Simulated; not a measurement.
**Single-point calculation of SrGaSnH**

System: SrGaSnH (P3m1, 4 atoms in the cell).
Method: DFT, PBEsol, all-electron LAPW, scalar-relativistic; levels and slopes on a fine mesh, independent-particle optical spectra, no spin polarisation.

The structure derives from an entry of the Crystallography Open Database. Figures and captions count atoms from 1; the log counts them from 0 in places.

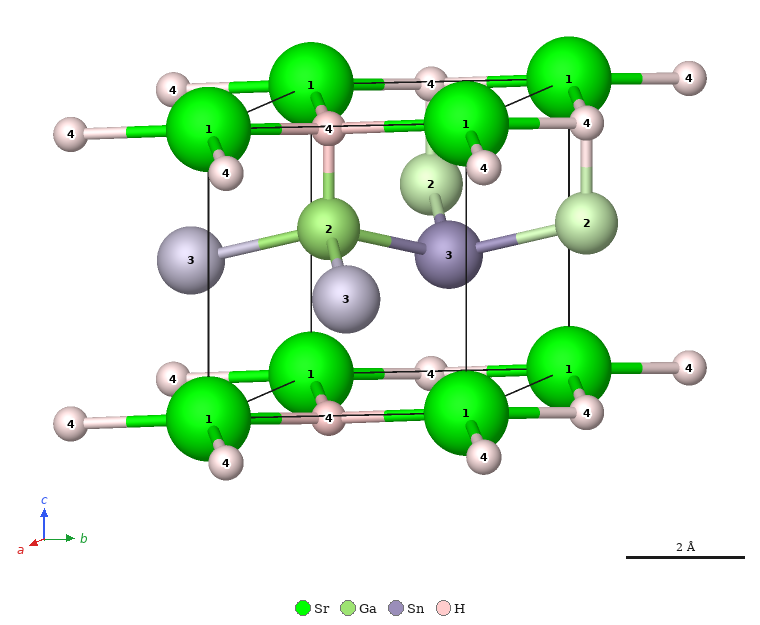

Fig. 1: The input geometry (ball-and-stick view of the cell of the calculation, seen slightly off an axis; neighbours outside the cell are drawn fainter; atoms are numbered from 1 in the order of the input). An atom can appear more than once, as a periodic image. Near neighbours in the periodic cell (some may lie outside the picture): Sr has 3 H at 2.57 Å; Ga has 1 H at 1.73 Å and 3 Sn at 2.66 Å; Sn has 3 Ga at 2.66 Å; H has 1 Ga at 1.73 Å and 3 Sr at 2.57 Å.

### Input file
```yaml
crystal:
  lattice:
    - [4.42318188702, 0.0, 0.0]
    - [-2.21159094351, 3.83058787972, 0.0]
    - [0.0, 0.0, 5.02048660965]
  atoms:
    - { symbol: Sr, position: [0.0, 0.0, -0.00140105005] }
    - { symbol: Ga, position: [0.666666666667, 0.333333333333, 0.597935936206] }
    - { symbol: Sn, position: [0.333333333333, 0.666666666667, 0.449842004583] }
    - { symbol: H, position: [0.666666666667, 0.333333333333, 0.942923109261] }
kpoints:
  mp_grid: { grid: [6, 6, 4] }
scf:
  occupations: { method: fixed }
hamiltonian:
  xc: pbesol
  pseudopotentials: { kind: all_electron, lapw: { basis_error: 0.001 } }
output:
  forces: true
  stress: true
  eigenvalues: true
  eigenstates:
    nscf_kmesh: { grid: [8, 8, 6] }
    de_dk: true
    e_range: [-9, 10.47930447569]
  optics:
    e_range: [0, 25]
    de: 0.2
    sigma: 0.2
    bands: { spectra_wanted_up_to: 25 }
    nscf_kmesh: { grid: [8, 8, 6] }
checkpoint:
  write: ck
  write_wavefunctions: false
```

Command:
```bash
dft run input.yaml --threads 2 --pin off --max-ram 6144MiB --backend cpu --events-out ev --progress --plain --runs-dir out
```

### What the program printed
```
LAPW: plane waves up to 9.792 Å⁻¹, error target 1.0e-3 eV per atom; small_component_spin mean_spin; H in spheres of 0.570 Å, 1 of its electrons in bands, Dirac shells []; Ga in spheres of 1.162 Å, 21 of its electrons in bands, Dirac shells []; Sr in spheres of 1.209 Å, 28 of its electrons in bands, Dirac shells []; Sn in spheres of 1.209 Å, 32 of its electrons in bands, Dirac shells [] (how accurate: hamiltonian.pseudopotentials.lapw.basis_error, Limitations)
Engine: dft, aarch64-unknown-linux-gnu
Pseudopotentials: kind: all_electron
Pseudopotential: Sr, LAPW, valence charge 28, lapw/all_electron/scalar/gaussian/Sr, Koelling and Harmon's equation, gaussian nucleus
Pseudopotential: Ga, LAPW, valence charge 21, lapw/all_electron/scalar/gaussian/Ga, Koelling and Harmon's equation, gaussian nucleus
Pseudopotential: Sn, LAPW, valence charge 32, lapw/all_electron/scalar/gaussian/Sn, Koelling and Harmon's equation, gaussian nucleus
Pseudopotential: H, LAPW, valence charge 1, lapw/all_electron/scalar/gaussian/H, Koelling and Harmon's equation, gaussian nucleus
Functional definition: PBEsol
  exchange = pbesol_x
  correlation = pbesol_c
davidson cushion auto → on  (no smearing: the cushion is to keep the highest requested band from converging to the state above it; pin scf.eigensolver.cushion to override)
Crystal: 4 atoms, lattice volume = 85.064 Å³
Basis set: ecut = 365.2991652202349 eV, 1347 PW (Γ), exchange–correlation at level 2
Bands: 50, of which v1, the nominal top of the filled ones, is band 41 counted from 1 (40 counted from 0)
Symmetry: 6 space group operations
Space group: P3m1 (ITA 156), of the structure as read, at distance tolerance 4.4e-5 Å
k-points: 24 of 144 (time reversal used)
Non-local potential: Sr, projectors of the file, none
Non-local potential: Ga, projectors of the file, none
Non-local potential: Sn, projectors of the file, none
Non-local potential: H, projectors of the file, none
Initial density: superposition of atomic densities (chi_scale 0.1, normalization cell, long waves kept (reshape's long-wave potential 0.00 eV rms))
Initial wavefunctions: plane waves of lowest kinetic energy (no species holds an atomic orbital)
Functional: x = pbesol(κ = 0.804, μ = 0.12345679012345678), c = pbesol(β = 0.046)
iter 1 solved again at ethr=1.13e-3 eV; its pass at ethr=1.00e-1 eV (dr2=9.27e-1 eV) is discarded
SCF iter   1: F=—  HF=-307360.198637 eV  |F-HF|=—  |Δ(HF+E_count)|=         —  Δρ=3.07e-2  dr2=9.28e-1  ethr=1.13e-3  ⟨swp⟩=2.0  Hψ=7315  notcnv=0
preconditioner: auto → Resta (q_TF=auto, 2.712 Å⁻¹)  ε∞=2.8  [insulator: Δε(μ)=0.394 eV  Ē_g=18.152 eV  n_scr=22 (ndim 8)  ℏωp=24.2 eV  f_vac=0.000  ε∞_Penn≈2.8]
SCF iter   2: F=—  HF=-307359.885397 eV  |F-HF|=—  |Δ(HF+E_count)|=   3.13e-1  Δρ=1.50e-2  dr2=2.53e-1  ethr=1.13e-3  ⟨swp⟩=3.0  Hψ=3611  notcnv=0
SCF iter   3: F=—  HF=-307359.833857 eV  |F-HF|=—  |Δ(HF+E_count)|=   5.15e-2  Δρ=5.10e-3  dr2=2.63e-2  ethr=3.08e-4  ⟨swp⟩=3.0  Hψ=3570  notcnv=0
SCF iter   4: F=—  HF=-307359.805671 eV  |F-HF|=—  |Δ(HF+E_count)|=   2.82e-2  Δρ=2.21e-3  dr2=5.42e-3  ethr=3.21e-5  ⟨swp⟩=3.0  Hψ=3681  notcnv=0
iter 5 solved again at ethr=5.80e-7 eV; its pass at ethr=6.61e-6 eV (dr2=4.75e-4 eV) is discarded
SCF iter   5: F=—  HF=-307359.806093 eV  |F-HF|=—  |Δ(HF+E_count)|=         —  Δρ=6.57e-4  dr2=4.75e-4  ethr=5.80e-7  ⟨swp⟩=2.0  Hψ=6265  notcnv=0
the basis was enlarged: its passes take 210.4 KiB over the memory plan, 2 of 2 planned eigensolver slots
SCF iter   6: F=—  HF=-307359.806007 eV  |F-HF|=—  |Δ(HF+E_count)|=   8.58e-5  Δρ=2.36e-4  dr2=5.25e-5  ethr=5.79e-7  ⟨swp⟩=3.0  Hψ=3813  notcnv=0
SCF iter   7: F=—  HF=-307359.806031 eV  |F-HF|=—  |Δ(HF+E_count)|=   2.35e-5  Δρ=5.09e-5  dr2=2.11e-6  ethr=6.40e-8  ⟨swp⟩=3.0  Hψ=3833  notcnv=0
SCF iter   8: F=—  HF=-307359.806031 eV  |F-HF|=—  |Δ(HF+E_count)|=   1.50e-7  Δρ=1.83e-5  dr2=3.35e-7  ethr=2.57e-9  ⟨swp⟩=3.0  Hψ=3773  notcnv=0
SCF iter   9: F=—  HF=-307359.806031 eV  |F-HF|=—  |Δ(HF+E_count)|=   3.86e-8  Δρ=4.61e-6  dr2=2.38e-8  ethr=4.09e-10  ⟨swp⟩=3.0  Hψ=3833  notcnv=0
SCF iter  10: F=—  HF=-307359.806031 eV  |F-HF|=—  |Δ(HF+E_count)|=   9.02e-9  Δρ=1.20e-6  dr2=1.68e-9  ethr=2.91e-11  ⟨swp⟩=3.0  Hψ=3840  notcnv=0
SCF iter  11: F=—  HF=-307359.806031 eV  |F-HF|=—  |Δ(HF+E_count)|=   2.27e-9  Δρ=3.90e-7  dr2=1.84e-10  ethr=1.49e-11 (applied; sched 2.05e-12)  ⟨swp⟩=2.2  Hψ=3508  notcnv=0
SCF iter  12: F=—  HF=-307359.806031 eV  |F-HF|=—  |Δ(HF+E_count)|=  3.49e-10  Δρ=1.46e-7  dr2=2.83e-11  ethr=1.48e-11 (applied; sched 1.00e-12)  ⟨swp⟩=2.0  Hψ=3504  notcnv=0
SCF iter  13: F=-307359.806031 eV  HF=-307359.806031 eV  |F-HF|=1.16e-10  |Δ(HF+E_count)|=  3.49e-10  Δρ=3.99e-8  dr2=1.98e-12  ethr=1.48e-11 (applied; sched 1.00e-12)  ⟨swp⟩=2.0  Hψ=3504  notcnv=0
SCF 1 converged in 13 iterations: F = -307359.806031 eV  dr2 = 1.98e-12
```

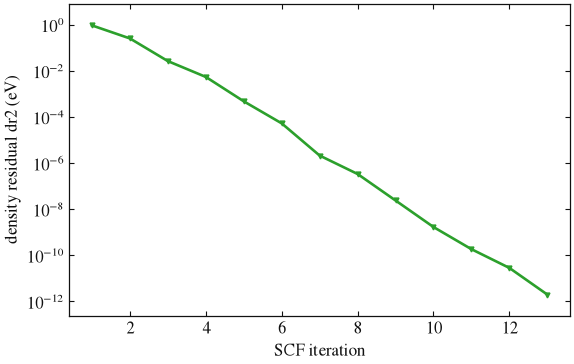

Fig. 2: Convergence of the self-consistent field: density residual dr2 against the SCF iteration. The residual falls at every step.

```
NSCF: frozen V_eff on 50 k-points
the basis was enlarged: its passes take 8.0 MiB over the memory plan, 2 of 2 planned eigensolver slots
NSCF: frozen V_eff on 1 k-points
NSCF: frozen V_eff on 1 k-points
NSCF: frozen V_eff on 50 k-points
SCF converged after 13 iterations
Free energy (F): -307359.806031 eV
Harris-Foulkes:  -307359.806031 eV  (|F-HF|=1.16e-10)
Internal energy: -307359.806031 eV  (E = F + TS)
E sigma→0 (E₀):  -307359.806031 eV
Fermi energy:    10.898657 eV
--- Per-component energies (eV) ---
  E_band       = -9368.188852
  E_kinetic    = 319626.595764
  E_xc         = -9262.794087
  E_electrostatic = -617723.607708  (all electrons and nuclei)
  E_smearing   = -0.000000  (= −TS)
  E_closure    = 0.000000  (closes the sum)
  E_atoms      = -307345.047052  (free atoms, spherical and without spin; not in F)
  Σ components = -307359.806031   (vs F -307359.806031, Δ=0.00e0)
  Basis errors (estimates in eV, not in F): energy 4.1e-4 per atom: plane waves 3.7e-4 (2.4e-4 summed), levels above the bands 0.0e0, relativity 4.4e-8, radial functions 3.9e-5, core shells 6.2e-8; eigenvalues (radial functions only) 1.1e-5; not estimated: angular momenta, meshes, grids; target (lapw.basis_error) 1.0e-3; muffin-tin radii H 0.570 Å, Ga 1.162 Å, Sr 1.209 Å, Sn 1.209 Å
--- Forces (eV/Å), atoms counted from 1 ---
  atom   1  Sr     0.00000000    -0.00000000    -0.00588161
  atom   2  Ga    -0.00000000     0.00000000     0.01105236
  atom   3  Sn     0.00000000    -0.00000000     0.00183959
  atom   4  H      0.00000000     0.00000000    -0.00701007
  max |Σ_I F_I| component: 2.61e-7 eV/Å
--- Stress (GPa, compression-positive) ---
        0.032510      -0.000000      -0.000000
       -0.000000       0.032510      -0.000000
       -0.000000      -0.000000      -0.190691
  P = ⅓ Tr σ = -0.0419 GPa (-0.419 kbar)
--- Band table (eV; the first three rows and the last of 24) ---
  k-point 0: bands = ["-457.1864", "-457.1864", "-457.1796", "-457.1796", "-457.1768", "-316.8742", "-239.4820", "-239.4711", "-239.4711", "-132.6221", "-117.8729", "-111.6785", "-111.6745", "-111.6745", "-111.6669", "-111.6669", "-83.5290", "-83.5175", "-83.5175", "-73.7176", "-73.7176", "-73.6733", "-24.6451", "-10.0972", "-10.0972", "-10.0178", "-10.0178", "-10.0079", "-6.7748", "-6.6329", "-6.6329", "-4.1566", "-4.0962", "-4.0962", "-4.0634", "-4.0634", "0.8721", "6.1273", "9.0344", "10.2178", "10.2178", "11.6440", "13.9002", "13.9002", "14.3026", "14.7569", "14.7569", "15.2289", "15.2289", "16.0623"]
  k-point 1: bands = ["-457.1864", "-457.1864", "-457.1796", "-457.1796", "-457.1768", "-316.8742", "-239.4820", "-239.4711", "-239.4711", "-132.6221", "-117.8729", "-111.6785", "-111.6745", "-111.6745", "-111.6669", "-111.6669", "-83.5290", "-83.5175", "-83.5175", "-73.7176", "-73.7176", "-73.6733", "-24.6447", "-10.0969", "-10.0969", "-10.0186", "-10.0186", "-10.0068", "-6.8004", "-6.6310", "-6.6310", "-4.1537", "-4.0971", "-4.0971", "-4.0633", "-4.0633", "1.1441", "5.2303", "9.7955", "10.4857", "10.4857", "11.9252", "12.9052", "12.9052", "14.0932", "14.1264", "14.1264", "15.7353", "16.6417", "16.6417"]
  k-point 2: bands = ["-457.1864", "-457.1864", "-457.1796", "-457.1796", "-457.1768", "-316.8742", "-239.4820", "-239.4711", "-239.4711", "-132.6221", "-117.8729", "-111.6785", "-111.6745", "-111.6745", "-111.6669", "-111.6669", "-83.5290", "-83.5175", "-83.5175", "-73.7176", "-73.7176", "-73.6733", "-24.6444", "-10.0967", "-10.0967", "-10.0193", "-10.0193", "-10.0057", "-6.8256", "-6.6292", "-6.6292", "-4.1508", "-4.0980", "-4.0980", "-4.0631", "-4.0631", "1.4946", "4.4502", "10.7102", "10.8987", "10.8987", "11.5034", "12.2548", "12.2548", "13.4540", "13.4540", "14.1323", "16.8358", "17.8873", "18.8733"]
  k-point 23: bands = ["-457.1864", "-457.1864", "-457.1796", "-457.1796", "-457.1768", "-316.8742", "-239.4820", "-239.4711", "-239.4711", "-132.6221", "-117.8729", "-111.6785", "-111.6745", "-111.6745", "-111.6669", "-111.6669", "-83.5290", "-83.5175", "-83.5175", "-73.7176", "-73.7176", "-73.6733", "-24.6363", "-10.0945", "-10.0939", "-10.0236", "-10.0187", "-9.9976", "-6.7725", "-6.7466", "-6.7288", "-4.1295", "-4.1120", "-4.0871", "-4.0637", "-4.0571", "3.6897", "3.6910", "6.6004", "7.8592", "9.2816", "12.5633", "14.6454", "14.6602", "15.2901", "15.6749", "15.9340", "17.1830", "17.4992", "17.5636"]
--- Fermi surface from the table of eigenstates not read: on its mesh, or on one of the eight of every second point, the electrons fill whole bands (an insulator's do; a metal wants a denser output.eigenstates.nscf_kmesh) ---
```

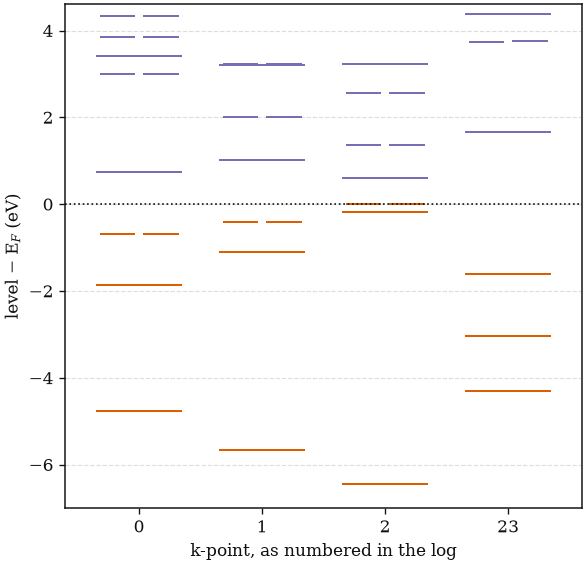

Fig. 3: Kohn–Sham levels near the Fermi level (dotted) at the few k-points that the log prints; levels within 0.02 eV of each other stand side by side. Among these points the highest filled and lowest empty levels are 0.60 eV apart; the gap on the full mesh, 0.48 eV, has an edge at a point that isn't printed.

### Key numbers

```json
{"quantity": "outcome", "value": "converged"}
{"quantity": "space group (tolerance 0.01 Å)", "value": "P3m1 (156)"}
{"quantity": "electrons in bands (core shells apart)", "value": "82"}
{"quantity": "free energy", "value": "−307359.8060 eV"}
{"quantity": "Fermi energy", "value": "10.899 eV"}
{"quantity": "gap on the k-point mesh", "value": "0.48 eV"}
{"quantity": "pressure", "value": "−0.04 GPa"}
{"quantity": "largest force (length of the vector)", "value": "0.011 eV/Å"}
{"quantity": "hardware", "value": "2 threads of Arm Neoverse V1, 24 GiB of memory available, shared host"}
{"quantity": "wall time", "value": "2.9 min (CPU time 5.7 min)"}
{"quantity": "peak memory", "value": "0.74 GiB"}
```
